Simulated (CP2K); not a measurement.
# A workflow on C4H10S (1-butanethiol)

We compute a structure relaxation (PM6), then the harmonic vibrations of C4H10S (1-butanethiol). 

Program for the calculation: CP2K 2026.2.

4 further runs of the same task are left out: 1 that didn't finish, 3 set aside as unsound or not needed.

**The experiment to reproduce.**

CRC Handbook of Chemistry and Physics quotes, for the gas at 298.15 K: heat of formation -21 kcal/mol.

How close the calculation comes is told below.

## 1. The molecule

C4H10S: 15 atoms, total charge 0, spin state singlet. SMILES: `CCCCS`. The coordinates come from a PBE0-D4/def2-TZVP relaxation. This is one conformer, not always the lowest. The run starts from this shape.

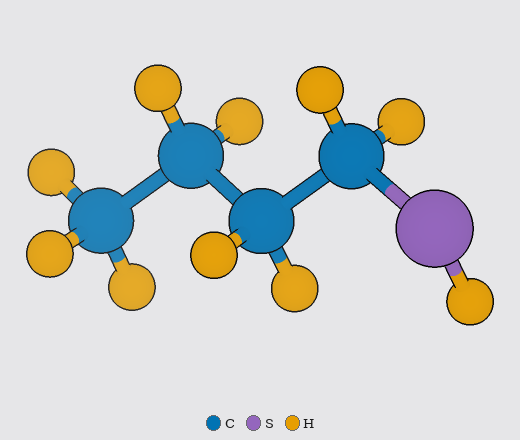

The structure, seen from a chosen angle (carbon blue, sulfur purple, hydrogen amber).

## 2. A structure relaxation at PM6 (run 1)

File molecule.inp:

```
&FORCE_EVAL
    METHOD Quickstep
    &DFT
        &QS
            METHOD PM6
            EPS_DEFAULT 1.0E-10
            &SE
                &COULOMB
                    CUTOFF [angstrom] 50
                    RC_RANGE [angstrom] 0
                &END COULOMB
                &EXCHANGE
                    CUTOFF [angstrom] 50
                    RC_RANGE [angstrom] 0
                &END EXCHANGE
            &END SE
        &END QS
        &POISSON
            PERIODIC NONE
            POISSON_SOLVER ANALYTIC
        &END POISSON
        &SCF
            SCF_GUESS ATOMIC
            EPS_SCF 1.0E-07
            MAX_SCF 100
            &DIAGONALIZATION
                ALGORITHM STANDARD
            &END DIAGONALIZATION
            &MIXING
                METHOD DIRECT_P_MIXING
                ALPHA 0.4
            &END MIXING
        &END SCF
        &PRINT
            &MOMENTS
                PERIODIC F
                REFERENCE COM
                MAX_MOMENT 1
            &END MOMENTS
            &MULLIKEN OFF
            &END MULLIKEN
            &HIRSHFELD OFF
            &END HIRSHFELD
        &END PRINT
    &END DFT
    &SUBSYS
        &CELL
            ABC 16.1 11.9 12.7
            PERIODIC NONE
        &END CELL
        &COORD
            C     -2.177500     0.034500     0.146000
            C     -0.850100     0.015500    -0.592000
            C      0.344200     0.092700     0.347100
            C      1.667600     0.064700    -0.391700
            S      3.123200     0.226900     0.673800
            H     -2.257200    -0.810900     0.834800
            H     -3.021300    -0.019300    -0.545300
            H     -2.287200     0.949500     0.734500
            H     -0.777800    -0.895400    -1.197500
            H     -0.808900     0.852900    -1.298100
            H      0.307500    -0.744500     1.054000
            H      0.289500     1.004100     0.951200
            H      1.740500     0.912500    -1.078900
            H      1.763200    -0.840700    -0.995600
            H      2.922200    -0.893000     1.387000
        &END COORD
        &TOPOLOGY
            &CENTER_COORDINATES
            &END CENTER_COORDINATES
        &END TOPOLOGY
    &END SUBSYS
&END FORCE_EVAL

&MOTION
    &GEO_OPT
        OPTIMIZER BFGS
        MAX_ITER 100
        MAX_FORCE 1.0E-04
        RMS_FORCE 6.7E-05
    &END GEO_OPT
    &PRINT
        &TRAJECTORY
            &EACH
                GEO_OPT 1
            &END EACH
        &END TRAJECTORY
        &FORCES ON
            &EACH
                GEO_OPT 1
            &END EACH
        &END FORCES
        &RESTART OFF
        &END RESTART
        &RESTART_HISTORY OFF
        &END RESTART_HISTORY
    &END PRINT
&END MOTION

&GLOBAL
    PROJECT_NAME molecule
    RUN_TYPE GEO_OPT
    PRINT_LEVEL LOW
&END GLOBAL
```

On the command line:

```console
$ OMP_NUM_THREADS=1 cp2k.psmp -i molecule.inp > molecule.out 2>&1
```

The program printed:

```text
CP2K| version string:                                       CP2K version 2026.2
[...]
 GLOBAL| Method name                                                        CP2K
[...]
 GLOBAL| Run type                                                        GEO_OPT
[...]
                             - Atoms:                                         15
[...]
                             - Spherical basis functions:                     35
[...]
 Number of electrons:                                                         32
[...]
     1 P_Mix/Diag. 0.40E+00    0.0     0.78399383       -20.5641456672 -2.06E+01
[...]
  *** SCF run converged in    27 steps ***
[...]
 ENERGY| Total FORCE_EVAL ( QS ) energy [hartree]            -29.435471370774621
[...]
 OPT| Step number                                                              0
[...]
 OPT| Total energy [hartree]                                      -29.4354713708
[...]
 OPT| Step number                                                             10
[...]
 OPT| Total energy [hartree]                                      -29.4374561644
[...]
 OPT| Step number                                                             11
[...]
 OPT| Total energy [hartree]                                      -29.4374563923
[...]
 ***                    GEOMETRY OPTIMIZATION COMPLETED                      ***
[...]
    18 DIIS/Diag.  0.83E-07    0.0     0.00000007       -29.4374563923  9.95E-14
  *** SCF run converged in    18 steps ***
  Core-core repulsion energy [eV]:                           2476.46191670704638
  Core Hamiltonian energy [eV]:                             -1249.46590458982632
  Two-electron integral energy [eV]:                        -4056.05987553617524
  Electronic energy [eV]:                                   -3277.49584235791372
  Total energy [eV]:                                         -801.03392565086767
  Atomic reference energy [eV]:                               800.13382433944093
  Heat of formation [kcal/mol]:                               -20.75683099027281
[...]
 SE_DIPOLE| Moment [Debye]          1.73240963       0.95434030       0.43527851
 SE_DIPOLE| Derivative [a.u.]       0.00000000       0.00000000       0.00000000
 ENERGY| Total FORCE_EVAL ( QS ) energy [hartree]            -29.437456392276317
[...]
```

Wall time 0.64 s (1 thread of Arm Neoverse V2, shared host).

Steps, from the record of the run:

```tsv
step	energy from the first frame kept (eV)	largest force (eV/Å)
1	0.0000	0.3858
2	-0.0092	0.2019
3	-0.0113	0.0626
4	-0.0116	0.0239
5	-0.0118	0.0207
6	-0.0118	0.0218
7	-0.0120	0.0125
8	-0.0120	0.0107
9	-0.0121	0.0151
10	-0.0121	0.0086
11	-0.0121	0.0032
12	-0.0121	0.0032
```

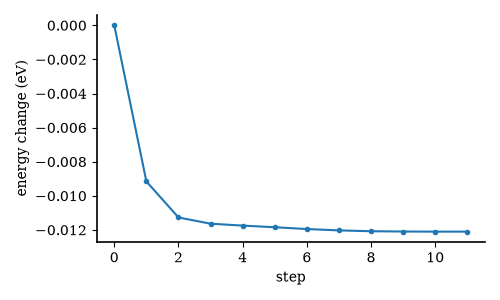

Energy along the run.

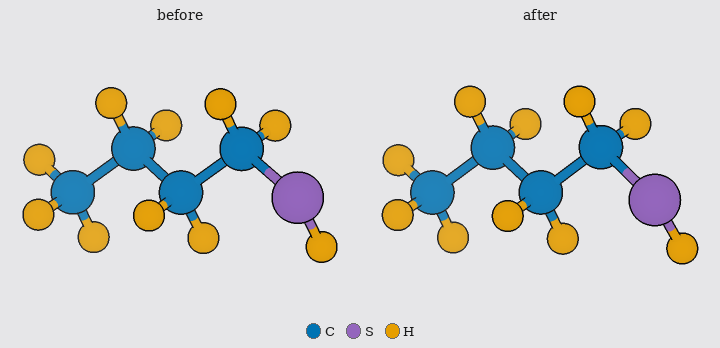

Before and after, at one scale.

After the run. Bond lengths: C1–C2 1.526 Å, C2–C3 1.538 Å, C3–C4 1.522 Å, C4–S5 1.822 Å, C1–H6 1.096 Å, C1–H7 1.096 Å, C1–H8 1.096 Å, C2–H9 1.108 Å, C2–H10 1.108 Å, C3–H11 1.108 Å, C3–H12 1.110 Å, C4–H13 1.109 Å, C4–H14 1.105 Å, S5–H15 1.349 Å. Some angles: C1–C2–C3 111.6°, C2–C3–C4 111.1°, C3–C4–S5 110.6°, C1–C2–H9 109.7°, C1–C2–H10 109.7°, C3–C2–H9 110.0°, C3–C2–H10 109.9°, C2–C1–H6 111.7°, C2–C1–H7 111.2°, C2–C1–H8 111.7°.

## 3. Vibrational wavenumbers at PM6 (run 2)

File run.py:

```python
import numpy as np
from ase import Atoms
from ase.calculators.cp2k import CP2K
from ase.vibrations import Vibrations
from ase.thermochemistry import IdealGasThermo

atoms = Atoms(['C', 'C', 'C', 'C', 'S', 'H', 'H', 'H', 'H', 'H', 'H', 'H', 'H', 'H', 'H'],
              positions=[(5.829028, 5.931095, 6.460995),
                         (7.152210, 5.911049, 5.700216),
                         (8.354779, 5.986586, 6.655582),
                         (9.667761, 5.964653, 5.887004),
                         (11.079538, 6.128822, 7.026250),
                         (5.744984, 5.084447, 7.151950),
                         (4.976711, 5.878292, 5.773822),
                         (5.715842, 6.847493, 7.052044),
                         (7.215487, 4.992288, 5.084836),
                         (7.184719, 6.757412, 4.986153),
                         (8.307081, 5.145728, 7.375492),
                         (8.282791, 6.907805, 7.270510),
                         (9.738420, 6.818518, 5.183136),
                         (9.773559, 5.046962, 5.280416),
                         (10.940744, 4.983104, 7.724145)])
atoms.set_cell([16.1, 11.9, 12.7])
atoms.center()
inp = """
&FORCE_EVAL
    METHOD QS
    &DFT
        CHARGE 0
        MULTIPLICITY 1
        &QS
            METHOD PM6
            EPS_DEFAULT 1.0E-10
            &SE
                &COULOMB
                    CUTOFF [angstrom] 50
                    RC_RANGE [angstrom] 0
                &END COULOMB
                &EXCHANGE
                    CUTOFF [angstrom] 50
                    RC_RANGE [angstrom] 0
                &END EXCHANGE
            &END SE
        &END QS
        &POISSON
            PERIODIC NONE
            POISSON_SOLVER ANALYTIC
        &END POISSON
        # SCF settings
        &SCF
            SCF_GUESS ATOMIC
            EPS_SCF 1.0E-08
            MAX_SCF 100
            &DIAGONALIZATION
                ALGORITHM STANDARD
            &END DIAGONALIZATION
            &MIXING
                METHOD DIRECT_P_MIXING
                ALPHA 0.4
            &END MIXING
        &END SCF
        &PRINT
            &MOMENTS
                PERIODIC F
                REFERENCE COM
                MAX_MOMENT 1
            &END MOMENTS
            &MULLIKEN OFF
            &END MULLIKEN
            &HIRSHFELD OFF
            &END HIRSHFELD
        &END PRINT
    &END DFT
    &SUBSYS
    &END SUBSYS
&END FORCE_EVAL
"""
calculator = CP2K(command="cp2k.psmp -s", label="job", inp=inp, basis_set=None, basis_set_file=None, potential_file=None, pseudo_potential=None, xc=None, cutoff=None, max_scf=None, charge=None, uks=False,
            force_eval_method=None, print_level="LOW", poisson_solver=None, stress_tensor=False)
atoms.calc = calculator
energy = atoms.get_potential_energy()
print(f"energy {energy:.6f} eV")
vib = Vibrations(atoms, delta=0.005)
vib.run()
vib.summary()
modes = vib.get_energies()[-39:]
thermo = IdealGasThermo(vib_energies=modes, potentialenergy=energy, atoms=atoms, geometry="nonlinear", symmetrynumber=1, spin=0, ignore_imag_modes=True)
thermo.get_gibbs_energy(temperature=298.15, pressure=101325.0)
```

On the command line:

```console
$ OMP_NUM_THREADS=1 python run.py
```

The program printed:

```text
energy -801.033926 eV
---------------------
  #    meV     cm^-1
---------------------
  0    1.0i      8.0i
  1    0.0i      0.3i
  2    0.0i      0.0i
  3    0.0       0.0
  4    0.1       0.7
  5    0.4       3.3
  6    8.7      70.1
  7    9.5      76.8
  8   18.6     150.1
  9   19.4     156.8
 10   20.8     167.4
 11   40.8     328.9
 12   50.2     405.1
 13   89.5     721.6
 14   94.6     762.7
 15   98.5     794.8
 16  106.0     855.1
 17  117.2     945.4
 18  118.5     955.6
 19  129.2    1041.7
 20  140.2    1130.5
 21  140.5    1132.9
 22  144.4    1164.6
 23  146.1    1178.7
 24  146.5    1181.6
 25  147.6    1190.1
 26  152.1    1226.7
[... 5 lines of this table left out ...]
 32  161.9    1305.5
 33  163.7    1319.9
 34  166.5    1343.3
 35  328.9    2652.4
 36  330.4    2664.5
 37  332.4    2681.1
 38  334.3    2696.2
 39  335.0    2701.6
 40  335.2    2703.9
 41  338.2    2728.0
 42  339.4    2737.4
 43  341.1    2750.8
 44  345.9    2789.9
---------------------
Zero-point energy: 3.290 eV
Enthalpy components at T = 298.15 K:
===============================
Enthalpy components at T = 298.15 K:
===============================
E_pot               -801.034 eV
E_ZPE                  3.290 eV
Cv_trans (0->T)        0.039 eV
Cv_rot (0->T)          0.039 eV
Cv_vib (0->T)          0.132 eV
-------------------------------
U                   -797.536 eV
===============================
(C_v -> C_p)           0.026 eV
-------------------------------
H                   -797.510 eV
===============================

Entropy components at T = 298.15 K and P = 101325.0 Pa:
=================================================
{"":15s}{"S":13s}     {"T*S:13s}
S_trans (1 bar)    0.0017101 eV/K        0.510 eV
S_rot              0.0011664 eV/K        0.348 eV
S_elec             0.0000000 eV/K        0.000 eV
S_vib              0.0008594 eV/K        0.256 eV
S (1 bar -> P)    -0.0000011 eV/K       -0.000 eV
-------------------------------------------------
S                  0.0037348 eV/K        1.114 eV
=================================================

Free energy components at T = 298.15 K and P = 101325.0 Pa:
=======================
    H       -797.510 eV
 -T*S         -1.114 eV
-----------------------
    G       -798.624 eV
=======================
```

job.out (excerpt; [...] marks lines left out):

```text
CP2K| version string:                                       CP2K version 2026.2
[...]
 GLOBAL| Method name                                                        CP2K
[...]
 GLOBAL| Run type                                                   ENERGY_FORCE
[...]
 *** WARNING in qs_kind_types.F:2264 :: Information provided in the input ***
 *** file regarding BASIS for KIND <C> will be ignored!                   ***
 *** WARNING in qs_kind_types.F:2264 :: Information provided in the input ***
 *** file regarding BASIS for KIND <S> will be ignored!                   ***
 *** WARNING in qs_kind_types.F:2264 :: Information provided in the input ***
 *** file regarding BASIS for KIND <H> will be ignored!                   ***
[...]
  *** SCF run converged in    49 steps ***
[...]
  *** SCF run converged in    63 steps ***
[...]
 SE_DIPOLE| Moment [Debye]          1.73230097       0.94165548       0.43521531
 SE_DIPOLE| Derivative [a.u.]       0.00000000       0.00000000       0.00000000
 ENERGY| Total FORCE_EVAL ( QS ) energy [hartree]            -29.437438229453214
[...]
 Number of electrons:                                                         32
[...]
     1 P_Mix/Diag. 0.40E+00    0.0     0.00639475       -29.4371283110 -2.94E+01
[...]
    14 DIIS/Diag.  0.11E-06    0.0     0.00000063       -29.4
```

It took 7.5 s on 1 thread of Arm Neoverse V2, shared host.

## 4. Outcome

| quantity | value |
| --- | --- |
| run 1, PM6: total energy at the end | -29.43746 Eh |
| run 1, PM6: dipole moment | 2.03 D |
| run 1, PM6: heat of formation | -20.8 kcal/mol |
| run 2, PM6: total energy | -29.43745 Eh |
| run 2, PM6: lowest harmonic wavenumber | 70 cm⁻¹ |
| run 2, PM6: highest harmonic wavenumber | 2790 cm⁻¹ |
| run 2, PM6: zero-point energy | 317.4 kJ/mol |
| run 2, PM6: ideal-gas entropy at 298.15 K (symmetry number 1 as used) | 86.1 cal/(mol K) |

In words: The optimisation (run 1, PM6) took 11 steps. The measured heat of formation at 298 K is -21.0 kcal/mol (CRC Handbook of Chemistry and Physics); the method is off by +0.3 kcal/mol. All 39 modes (run 2, PM6) are real, so the shape is a minimum at this level.
